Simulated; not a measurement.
**W2C (P-3m1): the Drude term of Re ε in the infrared**

Re ε of W2C (P-3m1) along x at low photon energies is read from one computed spectrum; the carriers' damping was typed as γ = 0.03 eV. x, y and z are the Cartesian axes of the input cell.

Cell: a, b, c = 3.070, 3.070, 4.678 Å (primitive vectors), 3 atoms.

Method: PBE, independent particles, k-mesh 15×15×7 with interpolation inside its cells, Gaussian parameter 0.1 eV.

Launch of the response step: `dft run input.yaml --threads 4 --pin off --max-ram 8192MiB --backend cpu --events-out ev --progress --plain --runs-dir out`. The run took 58 s, on 4 threads of Intel(R) Xeon(R) Platinum 8488C (Sapphire Rapids), with other jobs on the host.

| photon energy E (eV) | wavelength (µm) | Re ε |
| --- | --- | --- |
| 0.25 | 4.96 | -559.8 |
| 0.30 | 4.13 | -367.6 |
| 0.35 | 3.54 | -252.2 |
| 0.40 | 3.10 | -180.1 |
| 0.50 | 2.48 | -104.0 |
| 0.60 | 2.07 | -61.0 |
| 0.70 | 1.77 | ? |

A Drude term over a constant background gives Re ε = ε_b − ωp²/(E² + γ²), linear in 1/(E² + γ²).

Working, on the rows shown:

| x = 1/(E² + γ²) (eV⁻²) | y = Re ε |
| --- | --- |
| 15.7729 | -559.8 |
| 11.0011 | -367.6 |
| 8.10373 | -252.2 |
| 6.21504 | -180.1 |
| 3.98565 | -104 |
| 2.77085 | -61 |

Means: x̄ = 7.9749, ȳ = -254.12. Σ(x − x̄)(y − ȳ) = -4461, Σ(x − x̄)² = 116.1. Slope = -4461 / 116.1 = -38.43; intercept = ȳ − slope · x̄ = 52.37. The line misses the rows shown by at most 6.9.

Question: Predict the last column of the withheld row from the fit.

Answer: At x = 2.0371 the line gives y = -25.918. The run gave -32.2, so the extrapolation is off by 6.3, 1.2 % of the range in the table.

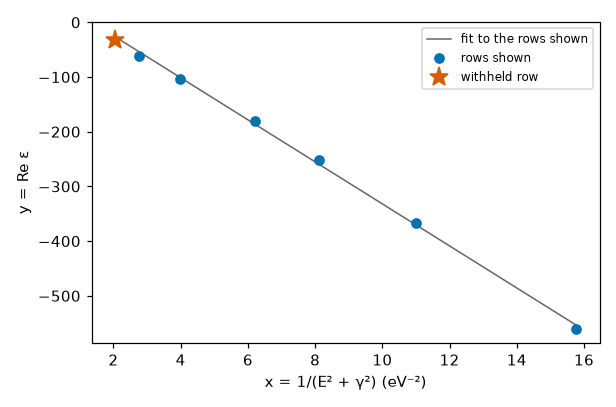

Refitted with all rows, the slope is -38.21 and the intercept 49.915. These give ωp = √(−slope) = 6.18 eV, against 6.38 eV from the program's Fermi-surface sum, and an intercept of 49.9. Taking the program's Drude term off the rows leaves 83 at the lowest energy and 51 at the highest, so the background isn't constant: interband transitions lie in or near the window, and neither fitted number can be trusted. The values come from a sum over the points of one k-mesh and carry its error, which is largest for Fermi-surface quantities. Spin-orbit coupling is left out.
